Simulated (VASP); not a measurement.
# N on the Si site in a supercell of TiSi2, part 5 of 6

Wanted: what N on the Si site costs in TiSi2 and how the lattice relaxes round it. The start is a computed cell from the Materials Project.

VASP 6.6.1, plane waves and PAW; the level of theory is named at each step.

So far. Step 6 (Reference Ti): The run ended after 9 ionic steps, 0.012 eV below its first step, once forces and stress met EDIFFG = -0.02. Step 6 (Reference Ti): Energy at zero smearing: -15.52298 eV.

### 7. Relaxing the defect

This step: PBE, no spin polarisation; plane waves and PAW (Ti, N, Si) (VASP 6.6.1).

System of this step: Ti12Si23N. The cell holds 36 atoms: 12 Ti, 1 N and 23 Si. Cell: a = 7.851 Å, b = 7.851 Å, c = 10.643 Å, α = 76.9°, β = 76.9°, γ = 118.8°. It derives from TiSi2. Nearest the centre at fractional (0.875, 0.375, 0.125): N13 at 0.00 Å, Si19 at 2.52 Å, Si21 at 2.52 Å, Si24 at 2.52 Å, Si20 at 2.52 Å, Ti6 at 2.67 Å, Ti3 at 2.67 Å, Ti7 at 2.67 Å.

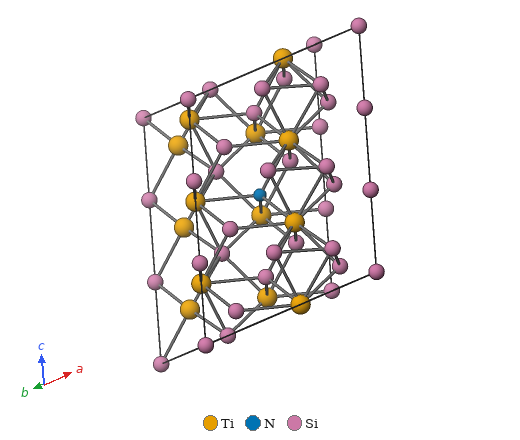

The cell of this step (titanium orange, nitrogen blue, silicon pink). Bonds to atoms that aren't drawn are left out. Some periodic images of atoms are drawn too.

The host is treated as a metal, since its gap is under 0.3 eV or closed. The run keeps 2 symmetry operations, which cuts the number of k-points but bars distortions that break them. The atoms relax at the host's fixed cell.

Contents of INCAR:

```
SYSTEM = Ti12Si23N
PREC = Normal
ENCUT = 400
EDIFF = 1E-05
NELM = 120
ISMEAR = 1
SIGMA = 0.2
LREAL = Auto
ALGO = Fast
GGA = PE
NBANDS = 100
LASPH = .TRUE.
LORBIT = 11
LWAVE = .FALSE.
LCHARG = .TRUE.
KPAR = 4
IBRION = 2
NSW = 50
ISIF = 2
EDIFFG = -0.03
POTIM = 0.4
MAXMIX = 40
ISYM = 2
```

Contents of POSCAR:

```
Ti12Si23N
1.0
    1.7737668717      6.7567281336      3.5824344540
    1.7737668717     -6.7567281336      3.5824344540
   10.6426012302      0.0000000000      0.0000000000
Ti N Si
12 1 23
Direct
    0.5220695200      0.7279304800      0.1250000000
    0.5220695200      0.7279304800      0.4583333300
    0.0220695200      0.2279304800      0.2916666700
    0.5220695200      0.7279304800      0.7916666700
    0.0220695200      0.2279304800      0.6250000000
    0.0220695200      0.2279304800      0.9583333300
    0.9779304800      0.7720695200      0.0416666700
    0.9779304800      0.7720695200      0.3750000000
    0.4779304800      0.2720695200      0.2083333300
    0.9779304800      0.7720695200      0.7083333300
    0.4779304800      0.2720695200      0.5416666700
    0.4779304800      0.2720695200      0.8750000000
    0.8745633800      0.3754366200      0.1250000000
    0.8745633800      0.3754366200      0.4583333300
    0.3745633800      0.8754366200      0.2916666700
    0.8745633800      0.3754366200      0.7916666700
    0.3745633800      0.8754366200      0.6250000000
    0.3745633800      0.8754366200      0.9583333300
    0.6254366200      0.1245633800      0.0416666700
    0.6254366200      0.1245633800      0.3750000000
    0.1254366200      0.6245633800      0.2083333300
    0.6254366200      0.1245633800      0.7083333300
    0.1254366200      0.6245633800      0.5416666700
    0.1254366200      0.6245633800      0.8750000000
    0.1843737400      0.0656262600      0.1250000000
    0.1843737400      0.0656262600      0.4583333300
    0.6843737400      0.5656262600      0.2916666700
    0.1843737400      0.0656262600      0.7916666700
    0.6843737400      0.5656262600      0.6250000000
    0.6843737400      0.5656262600      0.9583333300
    0.3156262600      0.4343737400      0.0416666700
    0.3156262600      0.4343737400      0.3750000000
    0.8156262600      0.9343737400      0.2083333300
    0.3156262600      0.4343737400      0.7083333300
    0.8156262600      0.9343737400      0.5416666700
    0.8156262600      0.9343737400      0.8750000000
```

Contents of KPOINTS:

```
Automatic mesh
0
Gamma
4 4 3
0 0 0
```

Potentials, in the order of the species: Ti, N and Si (PBE family, release 64).

The run is started by

```
$ mpirun -np 4 vasp_std
```

Log:

```text
[banner, memory and clock lines left out]
running    4 mpi-ranks, on    1 nodes
 distrk:  each k-point on    1 cores,    4 groups
 distr:  one band on    1 cores,    1 groups

 POSCAR found type information on POSCAR TiN Si
 POSCAR found :  3 types and      36 ions
 LDA part: xc-table for (Slater+PW92), standard interpolation
 POSCAR, INCAR and KPOINTS ok, starting setup
 FFT: planning ... GRIDC
 FFT: planning ... GRID_SOFT
 FFT: planning ... GRID
 WAVECAR not read
 entering main loop
       N       E                     dE             d eps       ncg     rms          rms(c)
DAV:   1     0.802403915779E+03    0.80240E+03   -0.41625E+04  3400   0.103E+03
DAV:   2    -0.105554852049E+03   -0.90796E+03   -0.86653E+03  3400   0.273E+02
DAV:   3    -0.258619202760E+03   -0.15306E+03   -0.14588E+03  4872   0.971E+01
DAV:   4    -0.268168803300E+03   -0.95496E+01   -0.92984E+01  4680   0.241E+01
DAV:   5    -0.268416621705E+03   -0.24782E+00   -0.24617E+00  4400   0.404E+00    0.584E+01
RMM:   6    -0.245476104317E+03    0.22941E+02   -0.19300E+02  3434   0.419E+01    0.148E+01
RMM:   7    -0.245004457563E+03    0.47165E+00   -0.37216E+01  3407   0.206E+01    0.170E+01
RMM:   8    -0.243828771498E+03    0.11757E+01   -0.10338E+01  3585   0.675E+00    0.830E+00
RMM:   9    -0.243551763769E+03    0.27701E+00   -0.43063E+00  3447   0.700E+00    0.902E+00
RMM:  10    -0.243655039435E+03   -0.10328E+00   -0.26208E+00  3459   0.399E+00    0.551E+00
RMM:  11    -0.243483175061E+03    0.17186E+00   -0.39336E+00  3590   0.688E+00    0.265E+00
RMM:  12    -0.243408361897E+03    0.74813E-01   -0.38799E-01  3430   0.192E+00    0.159E+00
RMM:  13    -0.243339558216E+03    0.68804E-01   -0.99404E-02  3434   0.859E-01    0.107E+00
RMM:  14    -0.243320943472E+03    0.18615E-01   -0.96220E-02  3450   0.649E-01    0.503E-01
RMM:  15    -0.243323361395E+03   -0.24179E-02   -0.87055E-02  3645   0.525E-01    0.354E-01
RMM:  16    -0.243322237008E+03    0.11244E-02   -0.10504E-02  3446   0.342E-01    0.228E-01
RMM:  17    -0.243321990436E+03    0.24657E-03   -0.31619E-03  3643   0.116E-01    0.102E-01
RMM:  18    -0.243321801174E+03    0.18926E-03   -0.76481E-04  3577   0.758E-02    0.519E-02
RMM:  19    -0.243321805931E+03   -0.47578E-05   -0.55727E-04  3598   0.488E-02    0.338E-02
RMM:  20    -0.243321809587E+03   -0.36554E-05   -0.11895E-04  3187   0.313E-02    0.292E-02
RMM:  21    -0.243321799897E+03    0.96901E-05   -0.43599E-05  2722   0.146E-02
   1 F= -.24332180E+03 E0= -.24331525E+03  d E =-.243322E+03
 curvature:   0.00 expect dE= 0.000E+00 dE for cont linesearch  0.000E+00
 trial: gam= 0.00000 g(F)=  0.117E+00 g(S)=  0.000E+00 ort = 0.000E+00 (trialstep = 0.100E+01)
 search vector abs. value=  0.117E+00
 bond charge predicted
       N       E                     dE             d eps       ncg     rms          rms(c)
DAV:   1    -0.243409415945E+03   -0.87606E-01   -0.21937E+00  3856   0.356E+00    0.494E-01
RMM:   2    -0.243421444705E+03   -0.12029E-01   -0.10671E-01  3400   0.108E+00    0.588E-01
RMM:   3    -0.243419948587E+03    0.14961E-02   -0.23532E-02  3545   0.488E-01    0.375E-01
RMM:   4    -0.243416906340E+03    0.30422E-02   -0.10721E-02  3494   0.314E-01    0.221E-01
RMM:   5    -0.243416357677E+03    0.54866E-03   -0.14433E-02  3576   0.296E-01    0.113E-01
RMM:   6    -0.243416854652E+03   -0.49697E-03   -0.51110E-03  3879   0.139E-01    0.120E-01
RMM:   7    -0.243416535006E+03    0.31965E-03   -0.64775E-04  3440   0.728E-02    0.709E-02
RMM:   8    -0.243416442190E+03    0.92816E-04   -0.72738E-04  3472   0.579E-02    0.292E-02
RMM:   9    -0.243416456962E+03   -0.14771E-04   -0.33876E-04  3778   0.338E-02    0.229E-02
RMM:  10    -0.243416467272E+03   -0.10310E-04   -0.57039E-05  2837   0.163E-02    0.255E-02
RMM:  11    -0.243416449435E+03    0.17837E-04   -0.56632E-05  2935   0.222E-02    0.801E-03
RMM:  12    -0.243416451374E+03   -0.19390E-05   -0.29097E-05  2555   0.941E-03
   2 F= -.24341645E+03 E0= -.24341027E+03  d E =-.946515E-01
[... from here on, the cycles between the ionic steps are left out ...]
   3 F= -.24347536E+03 E0= -.24346984E+03  d E =-.153557E+00
   4 F= -.24349399E+03 E0= -.24348853E+03  d E =-.186359E-01
   5 F= -.24350573E+03 E0= -.24350040E+03  d E =-.303745E-01
   6 F= -.24351312E+03 E0= -.24350804E+03  d E =-.739176E-02
   7 F= -.24351709E+03 E0= -.24351247E+03  d E =-.113589E-01
   8 F= -.24352235E+03 E0= -.24351793E+03  d E =-.525845E-02
   9 F= -.24352736E+03 E0= -.24352360E+03  d E =-.102712E-01
  10 F= -.24353311E+03 E0= -.24352955E+03  d E =-.575116E-02
  11 F= -.24353651E+03 E0= -.24353336E+03  d E =-.914861E-02
  12 F= -.24354167E+03 E0= -.24353879E+03  d E =-.516427E-02
  13 F= -.24354226E+03 E0= -.24353951E+03  d E =-.574898E-02
  14 F= -.24354413E+03 E0= -.24354161E+03  d E =-.186608E-02
  15 F= -.24354414E+03 E0= -.24354164E+03  d E =-.188290E-02
 curvature:  -3.04 expect dE=-0.140E-02 dE for cont linesearch -0.129E-05
 trial: gam= 0.34803 g(F)=  0.461E-03 g(S)=  0.000E+00 ort =-0.347E-04 (trialstep = 0.259E+01)
 search vector abs. value=  0.783E-03
 bond charge predicted
       N       E                     dE             d eps       ncg     rms          rms(c)
DAV:   1    -0.243544205932E+03   -0.64242E-04   -0.19780E-01  3480   0.135E+00    0.134E-01
RMM:   2    -0.243544859022E+03   -0.65309E-03   -0.62705E-03  3406   0.258E-01    0.131E-01
RMM:   3    -0.243544853734E+03    0.52873E-05   -0.15054E-03  3718   0.104E-01    0.585E-02
RMM:   4    -0.243544822950E+03    0.30785E-04   -0.36071E-04  3607   0.531E-02    0.281E-02
RMM:   5    -0.243544824275E+03   -0.13256E-05   -0.69211E-05  3353   0.274E-02
  16 F= -.24354482E+03 E0= -.24354235E+03  d E =-.682190E-03
 trial-energy change:   -0.000682  1 .order   -0.000631   -0.001162   -0.000101
 step:   2.7779(harm=  2.8359)  dis= 0.00697  next Energy=  -243.544828 (dE=-0.686E-03)
 reached required accuracy - stopping structural energy minimisation
```

It took 11 min on 4 MPI ranks of Intel Xeon 6975P-C (Granite Rapids), shared host; peak memory 2.4 GiB; 46 min of CPU time.

OUTCAR, selected parts (step 7):

```text
   NELECT =     145.0000    total number of electrons

 E-fermi :   7.9220

 k-point     1 :       0.0000    0.0000    0.0000
  band No.  band energies     occupation
    ...
     68       6.5810      2.00000
     69       6.6793      2.00000
     70       6.9030      2.00000
     71       7.3026      2.00011
     72       7.5347      2.01952
     73       8.3010     -0.02212
     74       8.4097     -0.00303
     75       8.5613     -0.00006
     76       8.5977     -0.00002
     77       8.7323     -0.00000
    ...

  Total       -8.2002380     -0.5887629     -5.8706170      0.0000000      0.0000000     -0.5853107
  in kB      -25.5002570     -1.8308743    -18.2558412      0.0000000      0.0000000     -1.8201391
  external PRESSURE =     -15.1956575 kB  Pullay stress =       0.0000000 kB

 POSITION                                       TOTAL-FORCE (eV/Angst)
 -----------------------------------------------------------------------------------
      3.54753     -1.40432      4.47804        -0.000000     -0.010057     -0.000000
      7.08003     -1.39413      4.46298         0.008281     -0.006410      0.005059
      3.45928     -1.43547      0.87130        -0.001251     -0.006446      0.005119
     10.65764     -1.39413      4.49311        -0.008281     -0.006410     -0.005059
      7.09507     -1.40304      0.89561        -0.000000      0.009673     -0.000000
     10.73085     -1.43547      0.91992         0.001251     -0.006446     -0.005119
      3.54611      1.35671      6.29536         0.002174      0.001602     -0.001102
      7.08825      1.38034      6.25608        -0.001848     -0.002863      0.000306
      3.54896      1.35671      2.66072        -0.002174      0.001602      0.001102
     10.64468      1.37414      6.26837         0.004870      0.002589      0.001872
      7.09298      1.37414      2.68772        -0.004870      0.002589     -0.001872
     10.64942      1.38034      2.70001         0.001848     -0.002863     -0.000306
      3.54753      3.63059      4.47804         0.000000     -0.001258     -0.000000
      7.05785      3.36705      4.46688        -0.000544      0.000279      0.000610
      5.28041     -3.39708      4.44429         0.003238      0.000049     -0.003292
     10.67982      3.36705      4.48921         0.000544      0.000279     -0.000610
      8.86883     -3.39413      4.47804        -0.000000      0.003031     -0.000000
     12.45726     -3.39708      4.51180        -0.003238      0.000049      0.003292
      1.89521      3.37733      2.77978        -0.009813      0.003611     -0.002913
      5.23199      3.37776      2.71217         0.002900      0.002113      0.009862
      3.42609     -3.37940      2.59387         0.009813      0.003611      0.002913
      8.87396      3.37375      2.69597        -0.000661     -0.000544      0.001737
      7.08994     -3.38298      2.67769         0.000661     -0.000544     -0.001737
     10.73191     -3.37897      2.66148        -0.002900      0.002113     -0.009862
[...]
-----------------------------------------------------------------------------------
    total drift:                                0.000000     -0.008088      0.000000

  FREE ENERGIE OF THE ION-ELECTRON SYSTEM (eV)
  ---------------------------------------------------
  free  energy   TOTEN  =      -243.5448242753 eV

  energy  without entropy=     -243.5373997024  energy(sigma->0) =     -243.54234942

[... 7 parts as in an earlier step ...]

[... 11 further parts left out ...]
```

This run has no spin polarisation, although Ti can carry a moment. Its electron count is odd, so without a moment it is a metal by construction. The run keeps the 2 symmetry operations of its start, so it cannot find a distortion of lower symmetry.

Step by step:

| step | energy less that of the first step (eV) | largest force (eV/Å) |
| --- | --- | --- |
| 1 | 0.0000 | 0.6785 |
| 2 | -0.0947 | 0.4567 |
| 3 | -0.1536 | 0.1990 |
| 4 | -0.1722 | 0.1519 |
| 5 | -0.1839 | 0.1522 |
| 6 | -0.1913 | 0.1463 |
| 7 | -0.1953 | 0.1303 |
| 8 | -0.2005 | 0.1253 |
| 9 | -0.2056 | 0.1051 |
| 10 | -0.2113 | 0.0852 |
| 11 | -0.2147 | 0.0753 |
| 12 | -0.2199 | 0.0432 |
| 13 | -0.2205 | 0.0572 |
| 14 | -0.2223 | 0.0320 |
| 15 | -0.2223 | 0.0328 |
| 16 | -0.2230 | 0.0163 |

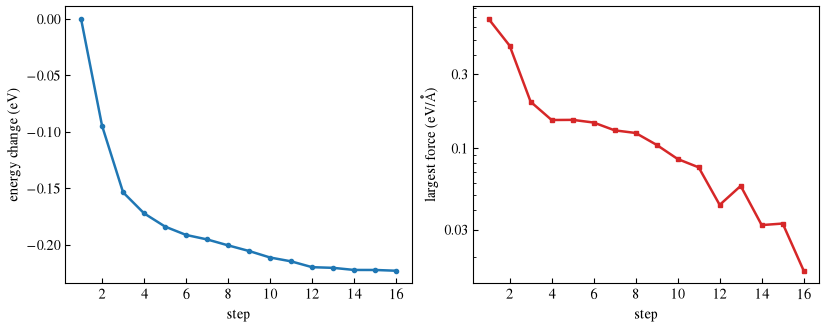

Energy and largest force along the relaxation.

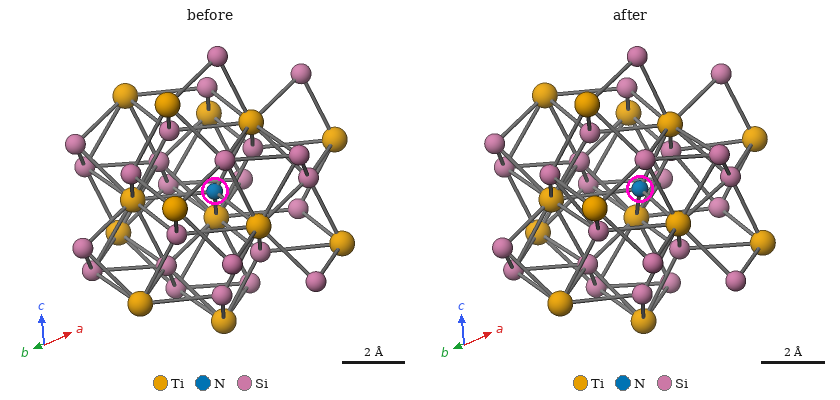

Before and after: the atoms that start within 5 Å of the centre. N13, which moves most, is ringed if it is among them.

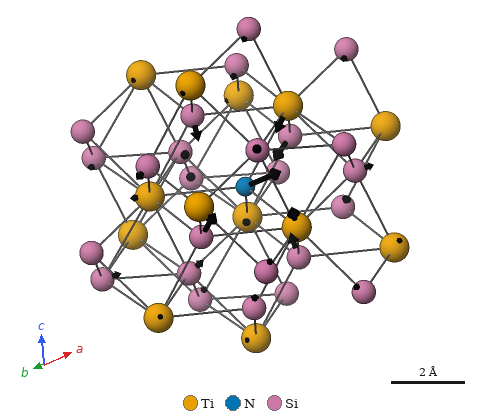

Displacements in the relaxation near the centre, exaggerated; the longest in the cell stands for 0.26 Å.

The atoms that moved most (Å):

| atom | dx | dy | dz | length |
| --- | --- | --- | --- | --- |
| N13 | 0.000 | 0.258 | 0.000 | 0.258 |
| Si21 | -0.121 | -0.007 | -0.093 | 0.153 |
| Si19 | 0.121 | -0.007 | 0.093 | 0.153 |
| Ti6 | 0.088 | -0.045 | 0.024 | 0.102 |
| Ti3 | -0.088 | -0.045 | -0.024 | 0.102 |
| Si24 | 0.089 | -0.007 | -0.025 | 0.093 |
| Si20 | -0.089 | -0.007 | 0.025 | 0.093 |
| Si30 | 0.028 | 0.045 | 0.017 | 0.055 |

Final coordinates:

```cif
data_structure
_symmetry_space_group_name_H-M 'P 1'
_symmetry_Int_Tables_number 1
_cell_length_a 7.8507
_cell_length_b 7.8507
_cell_length_c 10.6426
_cell_angle_alpha 76.942
_cell_angle_beta 76.942
_cell_angle_gamma 118.780
_cell_volume 515.22
loop_
_atom_site_label
_atom_site_type_symbol
_atom_site_fract_x
_atom_site_fract_y
_atom_site_fract_z
_atom_site_occupancy
Ti1 Ti 0.52108 0.72892 0.12500 1
Ti2 Ti 0.51973 0.72606 0.45762 1
Ti3 Ti 0.01538 0.22783 0.28451 1
Ti4 Ti 0.52394 0.73027 0.79238 1
Ti5 Ti 0.02117 0.22883 0.62500 1
Ti6 Ti 0.02217 0.23462 0.96549 1
Ti7 Ti 0.97904 0.77825 0.04032 1
Ti8 Ti 0.97531 0.77101 0.37497 1
Ti9 Ti 0.47175 0.27096 0.20968 1
Ti10 Ti 0.97656 0.77319 0.70857 1
Ti11 Ti 0.47681 0.27344 0.54143 1
Ti12 Ti 0.47899 0.27469 0.87503 1
N13 N 0.89367 0.35633 0.12500 1
Si14 Si 0.87260 0.37428 0.45536 1
Si15 Si 0.36890 0.87167 0.28940 1
Si16 Si 0.87572 0.37740 0.79464 1
Si17 Si 0.37383 0.87617 0.62500 1
Si18 Si 0.37833 0.88110 0.96061 1
Si19 Si 0.63790 0.13805 0.04875 1
Si20 Si 0.62849 0.12858 0.36543 1
Si21 Si 0.11195 0.61210 0.20125 1
Si22 Si 0.62593 0.12662 0.70839 1
Si23 Si 0.12338 0.62407 0.54161 1
Si24 Si 0.12142 0.62151 0.88457 1
Si25 Si 0.18401 0.06599 0.12500 1
Si26 Si 0.18202 0.06402 0.45887 1
Si27 Si 0.68533 0.55998 0.28981 1
Si28 Si 0.18598 0.06798 0.79113 1
Si29 Si 0.68230 0.56770 0.62500 1
Si30 Si 0.69002 0.56467 0.96019 1
Si31 Si 0.32352 0.43667 0.04107 1
Si32 Si 0.31384 0.43206 0.37268 1
Si33 Si 0.81333 0.92648 0.20893 1
Si34 Si 0.31342 0.43577 0.71047 1
Si35 Si 0.81423 0.93658 0.53953 1
Si36 Si 0.81794 0.93616 0.87732 1
```

Numbers from this step:

* electronic steps: 130
* electrons: 145
* free energy (TOTEN): -243.5448 eV
* energy at zero smearing: -243.5423 eV
* Fermi energy: 7.922 eV

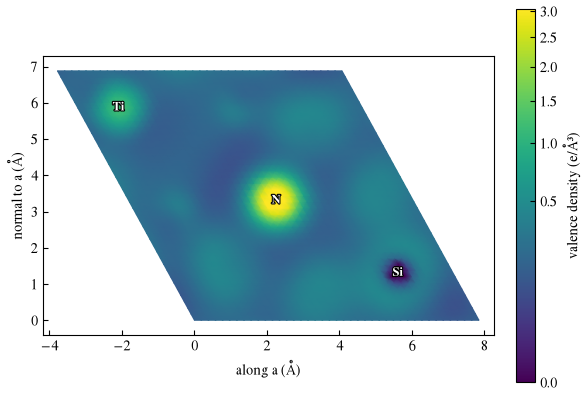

Valence density in the ab plane at fractional z = 0.125, through the centre, with atoms of Ti and N and Si within 0.45 Å of it. It is the smooth field of the valence electrons, not physical close to the nuclei. The colour scale is stretched toward low values.

The run ended after 16 ionic steps, 0.223 eV below its first step, once the forces on the free atoms met EDIFFG = -0.03.

The 8 first neighbours (Si and Ti) lie 2.60 Å from the site on average (2.52 to 2.67) in the perfect crystal and 2.53 Å on average after the relaxation (-2.4 %, spread from 2.38 to 2.91 Å).

### 8. Putting the energies together

This step: point defect, PBE; plane waves and PAW (VASP 6.6.1).

No new run; the numbers come from the runs before.

Numbers from this step:

| Quantity | Value |
| --- | --- |
| formation energy of the neutral defect | 2.839 eV |
| host formation enthalpy | -0.5600 eV/atom |

Formation energy:

| formation energy (eV) | largest move (Å) |
| --- | --- |
| 2.839 | 0.2581 |

E_f is E(defect cell) less E(perfect cell), corrected for the atoms exchanged with their references.

References, in eV an atom: N -8.312 (N2 molecule), Si -5.425 (crystal Fd-3m) and Ti -7.761 (crystal P6_3/mmc). They were run at the supercell's cutoff and functional, without U, and count both elements from their own phases.

[end of part 5 of 6]

[Lines on the potential files, build, host, timing and source positions are cut from VASP's logs without a mark.]

[Logs are printed without paths, hosts, clocks, repeated set-up lines and the standing remarks that a program may print on its own settings, such as how far it seeks lower states.]

[Hosts, paths, dates, database ids (printed as entryN), source tags and the programs' standing remarks are cut or masked in the printed files.]

[Runs that stopped without an error message from VASP are left out.]

[In band tables of VASP the shares of atoms and orbitals are scaled to a sum of 1 inside the atoms' spheres.]
